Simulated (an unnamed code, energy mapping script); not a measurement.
# Spin model of MnSe from collinear orders, part 2 of 2

How strongly do the moments of MnSe couple under PBE+U (4 eV)? The plan is to run several orders and fit a Heisenberg model.

PBE with U = 4 eV on Mn d, ortho-atomic projectors; plane waves, U on orthogonalised atomic orbitals unless named otherwise, collinear spin, no spin–orbit coupling.

So far. Step 4 (Parallel start in cell A (4 atoms)): The run ends ferromagnetic.

The database entry behind the starting cell is an old determination (1938), so it need not match the best structure at ambient conditions.

### 5. Run 2 (compensated +−; cell A, 4 atoms)

This order reverses 6 of the 12 neighbours at 4.12 Å and 6 of the 6 neighbours at 5.82 Å, counted for an average magnetic atom.

input.yaml reads:

```yaml
crystal:
  lattice:
    - [0.0, -2.91, -2.91]
    - [-2.91, 0.0, -2.91]
    - [2.91, 2.91, -5.82]
  atoms:
    - { symbol: Mn, position: [0.5, 0.5, 0.5], spin: 4.5 }
    - { symbol: Mn, position: [0.0, 0.0, 0.0], spin: -4.5 }
    - { symbol: Se, position: [0.125, 0.125, 0.625] }
    - { symbol: Se, position: [0.625, 0.625, 0.125] }
magnetization:
  spin_polarized: true
kpoints:
  mp_grid: { grid: [6, 6, 6] }
hamiltonian:
  xc: pbe
  hubbard:
    sites:
      - { species: Mn, l: d, u_eff: 4.0 }
      - { site: 0, l: d, u_eff: 4.0, starting_ns: [{ spin: up, occupation_matrix: mn1_major }, { spin: down, occupation_matrix: mn1_minor }] }
      - { site: 1, l: d, u_eff: 4.0, starting_ns: [{ spin: up, occupation_matrix: mn1_minor }, { spin: down, occupation_matrix: mn1_major }] }
    projectors: ortho-atomic
    occupation_matrices:
      mn1_major:
        matrix:
          - [0.997, 0.0, 0.0, 0.0, 0.0]
          - [0.0, 0.994, 0.0, 0.0, 0.0]
          - [0.0, 0.0, 0.994, 0.0, 0.0]
          - [0.0, 0.0, 0.0, 0.997, 0.0]
          - [0.0, 0.0, 0.0, 0.0, 0.994]
      mn1_minor:
        matrix:
          - [0.025, 0.0, 0.0, 0.0, 0.0]
          - [0.0, 0.077, 0.0, 0.0, 0.0]
          - [0.0, 0.0, 0.077, 0.0, 0.0]
          - [0.0, 0.0, 0.0, 0.025, 0.0]
          - [0.0, 0.0, 0.0, 0.0, 0.077]
scf:
  occupations: { method: fermi_dirac, width: 0.05 }
output:
  eigenvalues: true
  write_density: true
  write_potential: true
  elf: true
  volumetric_format: npy
```

Launch:

```
> dft run input.yaml --threads 4 --pin off --max-ram 8192MiB --backend cpu --events-out ev --progress --plain --runs-dir out
```

Numbers of over 12 decimals in the logs are rounded to 6 here.

The program printed:

```text
[...]
Crystal: 4 atoms, lattice volume = 98.569 Å³
Basis set: ecut = 420 eV, 1901 PW (Γ)
Bands: 43, of which v1, the nominal top of the filled ones, is band 31 counted from 1 (30 counted from 0)
Symmetry: 6 space group operations
[...]
k-points: 32 of 216 (time reversal used)
[...]
Starting moments: Σ|m| = 9 μB on 2 of 4 sites
Starting magnetic order: antiferromagnet; a translation exchanges its spin sublattices: spin-degenerate at every k-point
[...]
SCF iter   1: F=—  HF=-18739.131868 eV  |F-HF|=—  |Δ(HF+E_count)|=         —  Δρ=7.83e-2 (↑7.83e-2 ↓7.83e-2)  dr2=2.51e1  dr2_m=1.72e-1  M=0.000 μB ∫|m|=8.457 μB  β_m=0.30  ethr=3.10e-3  ⟨swp⟩=5.7  Hψ=5014  notcnv=0  defer=5
[...]
SCF iter  12: F=-18735.808296 eV  HF=-18735.808296 eV  |F-HF|=9.30e-9  |Δ(HF+E_count)|=   6.50e-8  Δρ=1.05e-6 (↑1.05e-6 ↓1.05e-6)  dr2=5.28e-9  dr2_m=1.21e-10  M=0.000 μB ∫|m|=9.730 μB  ethr=7.13e-11  ⟨swp⟩=1.6  Hψ=3435  notcnv=0
SCF 1 converged in 12 iterations: F = -18735.808296 eV  dr2 = 5.28e-9
[...]
SCF converged after 12 iterations
[...]
Magnetization: 0.0000 μB (31.0000 up, 31.0000 down)
Absolute magnetization: 9.7331 μB (∫|ρ↑−ρ↓|, with the PAW one-centre terms)
[...]
Per-site moments (μB) at R_I (Å): [(4.362005, 1.039555), (-4.362005, 1.039555), (0.010831, 1.039555), (-0.010831, 1.039555)]
Free energy (F): -18735.808296 eV
[...]
Internal energy: -18735.808296 eV  (E = F + TS)
E sigma→0 (E₀):  -18735.808296 eV
Fermi energy:    8.516131 eV
[...]
--- Specified on-site occupations, and those of the state reported ---
  electrons in the specified blocks: 10.5140 specified, 10.5839 found
[...]
--- Band table (eV; the first three rows and the last of 64) ---
  k-point 0 ↑: bands = [... 27 lower, 5.8130, 6.8826, 7.5466, 7.5466, 9.3659, 10.7228, 10.7228, 11.0402, ... 8 higher]
  k-point 1 ↑: bands = [... 27 lower, 5.8091, 6.6054, 7.5444, 7.5444, 9.6553, 10.7301, 10.7301, 11.0596, ... 8 higher]
  k-point 2 ↑: bands = [... 27 lower, 5.8014, 6.0724, 7.5399, 7.5399, 10.2225, 10.7441, 10.7441, 11.0518, ... 8 higher]
  k-point 31 ↓: bands = [... 27 lower, 4.6793, 5.0843, 5.8277, 5.9365, 9.9572, 10.3596, 10.7023, 10.8764, ... 8 higher]
Occupation matrices written to <dir>
```

Run time: 6.3 s. Hardware: 4 threads of Arm Neoverse V1, shared host; peak memory 0.52 GiB.

Spin moment in the sphere by atom:

```
atom  spin moment in the sphere (μB)
 Mn1                            4.36
 Mn2                           -4.36
 Se3                            0.01
 Se4                           -0.01
```

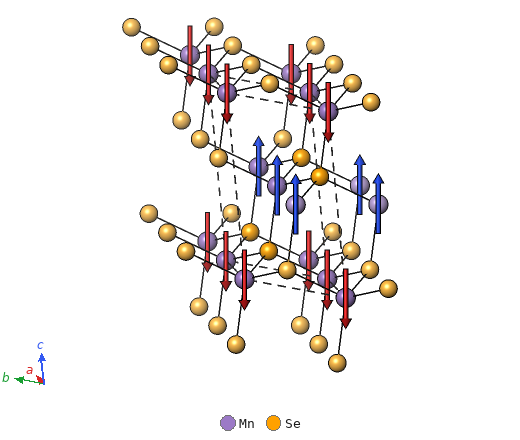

Spin moment in the sphere as arrows, the longest 4.36 μB. Up and down stand for the sign. Arrows give size and sign along the axis of quantisation, drawn up and down the page. The two directions have two colours. 2×1×1 cells are drawn. Some periodic images of atoms are drawn too.

The run ends antiferromagnetic, 62.61 meV a magnetic atom below the parallel order of its cell.

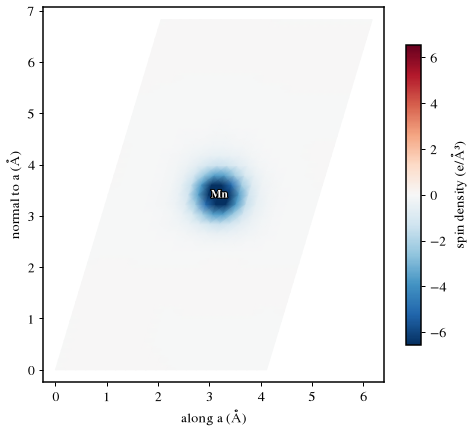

Spin density in the ac plane at fractional y = 0.000, with atoms of Mn within 0.2 Å of it. The map starts off the cell's origin, so that atoms lie inside it.

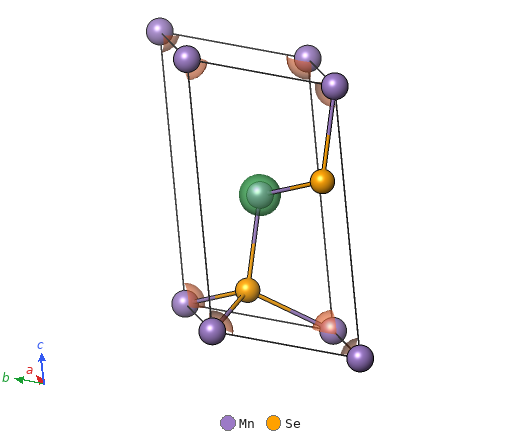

Surfaces of spin density = ±1.7 e/Å³, which hold about 50 % of the integral of its size. The two colours are the two signs. Bonds to atoms that aren't drawn are left out.

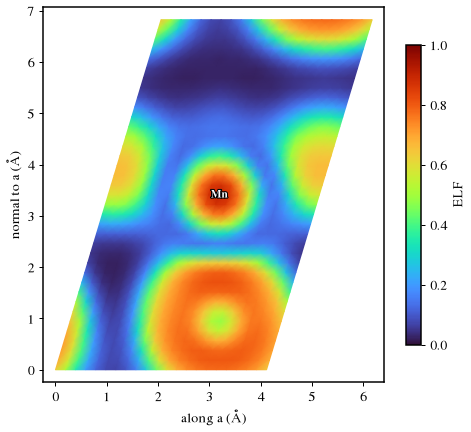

ELF in the ac plane at fractional y = 0.000, with atoms of Mn within 0.2 Å of it. It is the smooth field of the valence electrons, not physical close to the nuclei. The map starts off the cell's origin, so that atoms lie inside it.

### 6. Run 3 (parallel; cell B, 4 atoms)

A new cell needs its own zero of energy.

This run holds the same structure in another cell (c 7.128 → 5.820 Å, α 73.2 → 90.0°, β 73.2 → 90.0°, γ 60.0 → 90.0°).

input.yaml reads:

```yaml
crystal:
  lattice:
    - [0.0, -2.91, -2.91]
    - [0.0, 2.91, -2.91]
    - [5.82, 0.0, 0.0]
  atoms:
    - { symbol: Mn, position: [0.5, 0.5, 0.5], spin: 4.5 }
    - { symbol: Mn, position: [0.0, 0.0, 0.0], spin: 4.5 }
    - { symbol: Se, position: [0.0, 0.5, 0.75] }
    - { symbol: Se, position: [0.5, 0.0, 0.25] }
magnetization:
  spin_polarized: true
kpoints:
  mp_grid: { grid: [6, 6, 4] }
hamiltonian:
  xc: pbe
  hubbard:
    sites:
      - { species: Mn, l: d, u_eff: 4.0 }
      - { site: 0, l: d, u_eff: 4.0, starting_ns: [{ spin: up, occupation_matrix: mn1_major }, { spin: down, occupation_matrix: mn1_minor }] }
      - { site: 1, l: d, u_eff: 4.0, starting_ns: [{ spin: up, occupation_matrix: mn1_major }, { spin: down, occupation_matrix: mn1_minor }] }
    projectors: ortho-atomic
    occupation_matrices:
      mn1_major:
        matrix:
          - [0.997, 0.0, 0.0, 0.0, 0.0]
          - [0.0, 0.994, 0.0, 0.0, 0.0]
          - [0.0, 0.0, 0.994, 0.0, 0.0]
          - [0.0, 0.0, 0.0, 0.997, 0.0]
          - [0.0, 0.0, 0.0, 0.0, 0.994]
      mn1_minor:
        matrix:
          - [0.025, 0.0, 0.0, 0.0, 0.0]
          - [0.0, 0.077, 0.0, 0.0, 0.0]
          - [0.0, 0.0, 0.077, 0.0, 0.0]
          - [0.0, 0.0, 0.0, 0.025, 0.0]
          - [0.0, 0.0, 0.0, 0.0, 0.077]
scf:
  occupations: { method: fermi_dirac, width: 0.05 }
output:
  eigenvalues: true
```

The program printed:

```text
[...]
Crystal: 4 atoms, lattice volume = 98.569 Å³
Basis set: ecut = 420 eV, 1923 PW (Γ)
Bands: 43, of which v1, the nominal top of the filled ones, is band 31 counted from 1 (30 counted from 0)
Symmetry: 16 space group operations
[...]
k-points: 30 of 144 (time reversal used)
[...]
Starting moments: Σ|m| = 9 μB on 2 of 4 sites
[...]
k-point 0 ↑: bands = [... 27 lower, 2.6236, 2.7655, 2.8425, 4.0600, 5.6091, 5.6091, 8.1557, 8.1557, ... 8 higher]
  k-point 1 ↑: bands = [... 27 lower, 2.6290, 2.6441, 2.7446, 4.6839, 5.9516, 5.9516, 7.0546, 7.7036, ... 8 higher]
  k-point 2 ↑: bands = [... 27 lower, 2.5305, 2.6941, 2.6941, 5.8149, 5.8149, 6.7798, 6.7798, 6.7798, ... 8 higher]
  k-point 29 ↓: bands = [... 27 lower, 9.6144, 10.3198, 10.3198, 10.8996, 10.8996, 10.9453, 10.9453, 11.4533, ... 8 higher]
Occupation matrices written to <dir>
[key lines of the parts left out:]
SCF converged after 11 iterations
Magnetization: 10.0000 μB (36.0000 up, 26.0000 down)
Free energy (F): -18735.683560 eV
Fermi energy:    8.598682 eV
```

The job ended after 8.5 s (4 threads; peak memory 0.5 GiB).

The run ends ferromagnetic. For each magnetic atom its energy differs from the parallel run of the first cell by -0.24 meV, an error that one common reference would have brought in.

### 7. Run 4 (compensated +−; cell B, 4 atoms)

This order reverses 8 of the 12 neighbours at 4.12 Å and 0 of the 6 neighbours at 5.82 Å, counted for an average magnetic atom.

Changes to input.yaml since step 6:

```diff
@@ -7,3 +7,3 @@
     - { symbol: Mn, position: [0.5, 0.5, 0.5], spin: 4.5 }
-    - { symbol: Mn, position: [0.0, 0.0, 0.0], spin: 4.5 }
+    - { symbol: Mn, position: [0.0, 0.0, 0.0], spin: -4.5 }
     - { symbol: Se, position: [0.0, 0.5, 0.75] }
@@ -20,3 +20,3 @@
       - { site: 0, l: d, u_eff: 4.0, starting_ns: [{ spin: up, occupation_matrix: mn1_major }, { spin: down, occupation_matrix: mn1_minor }] }
-      - { site: 1, l: d, u_eff: 4.0, starting_ns: [{ spin: up, occupation_matrix: mn1_major }, { spin: down, occupation_matrix: mn1_minor }] }
+      - { site: 1, l: d, u_eff: 4.0, starting_ns: [{ spin: up, occupation_matrix: mn1_minor }, { spin: down, occupation_matrix: mn1_major }] }
     projectors: ortho-atomic
```

The program printed:

```text
[...]
Crystal: 4 atoms, lattice volume = 98.569 Å³
Basis set: ecut = 420 eV, 1923 PW (Γ)
Bands: 43, of which v1, the nominal top of the filled ones, is band 31 counted from 1 (30 counted from 0)
Symmetry: 8 space group operations
[...]
k-points: 30 of 144 (time reversal used)
[...]
Starting moments: Σ|m| = 9 μB on 2 of 4 sites
[...]
k-point 0 ↑: bands = [... 27 lower, 5.2857, 6.7485, 7.0444, 7.0444, 9.3847, 10.3089, 10.4074, 10.8326, ... 8 higher]
  k-point 1 ↑: bands = [... 27 lower, 5.3615, 6.2611, 6.9817, 6.9817, 9.9783, 10.4549, 10.8314, 10.8943, ... 8 higher]
  k-point 2 ↑: bands = [... 27 lower, 5.4439, 5.8132, 6.9120, 6.9120, 10.4494, 10.8302, 10.8880, 11.2868, ... 8 higher]
  k-point 29 ↓: bands = [... 27 lower, 4.7113, 5.0667, 5.0667, 5.2890, 10.1706, 10.1706, 10.5880, 10.8954, ... 8 higher]
Occupation matrices written to <dir>
[key lines of the parts left out:]
SCF converged after 11 iterations
Magnetization: 0.0000 μB (31.0000 up, 31.0000 down)
Free energy (F): -18735.846307 eV
Fermi energy:    8.266902 eV
```

Elapsed: 4.8 s, on 4 threads; peak memory 0.49 GiB.

The run ends antiferromagnetic, 81.37 meV a magnetic atom below the parallel order of its cell.

### 8. From energies to couplings

Each energy difference is a sum of couplings weighted by the pairs that the order reverses. A few near shells are fitted to the differences by least squares. Energies are those extrapolated to zero occupation width, not the free energies F.

The orders that converged (zero: parallel moments in the same cell):

```
                   order  atoms  energy (meV a magnetic atom)  moments (μB)  moments kept as typed  opposed neighbours at 4.12, 5.82 Å
      parallel in cell A      4                          0.00          4.42                    yes                                0, 0
compensated +− in cell A      4                        -62.61          4.36                    yes                                6, 6
      parallel in cell B      4                          0.00          4.42                    yes                                0, 0
compensated +− in cell B      4                        -81.37          4.34                    yes                                8, 0
```

Fitted to E = −Σ J e·e over ordered pairs of unit vectors (J > 0 favours parallel moments):

```
 pair  distance (Å)  neighbours  J (meV)
Mn–Mn          4.12          12    -5.09
Mn–Mn          5.82           6   -0.131
```

These orders cannot tell some unfitted shells from fitted ones: the value at 4.12 Å holds J(4.12) + 2 J(7.13); other unfitted shells add to the values wholly or in part. No temperature is drawn.

### 9. Results

```yaml
lowest_order_tried: compensated +− in cell B
largest_fitted_value_a_combination_of_shells_mn_mn_at_4p12_a: -5.09 meV
```

In words: Of the orders tried, MnSe prefers the order “compensated +− in cell B” under PBE+U (4 eV), with 8 of 12 neighbours at 4.12 Å and 0 of 6 neighbours at 5.82 Å opposed. Orders that were not tried, spirals among them, may lie lower. The largest fitted value is -5.1 meV, at 4.12 Å. It is a combination of shells that these orders cannot split, so neither its size nor its sign can be laid on that pair alone. The orders also reverse pairs at 7.13 Å, which are not fitted, so the fitted values hold their part too. No fitted order reverses the pairs at 8.23 Å, so their coupling is unknown and is set to zero in the model. 2 energy differences fix 2 couplings with none to spare, so the fit tests nothing. In the fitted orders moments change by up to 1.7 % against the parallel run of the same cell, so their size stays put. With a near shell that the orders cannot separate, no temperature is given.

[Logs and program files are shortened in this print: banners, set-up blocks, solver, clock and traceback lines can be left out without a mark of their own.]

[Logs are printed without paths, hosts, clocks, repeated set-up lines and the standing remarks that a program may print on its own settings, such as how far it seeks lower states.]

[Hosts, paths, dates, database ids (printed as entryN), source tags and the programs' standing remarks are cut or masked in the printed files.]

[Where a cell is said to come from a database of computed structures, the database is the Materials Project.]
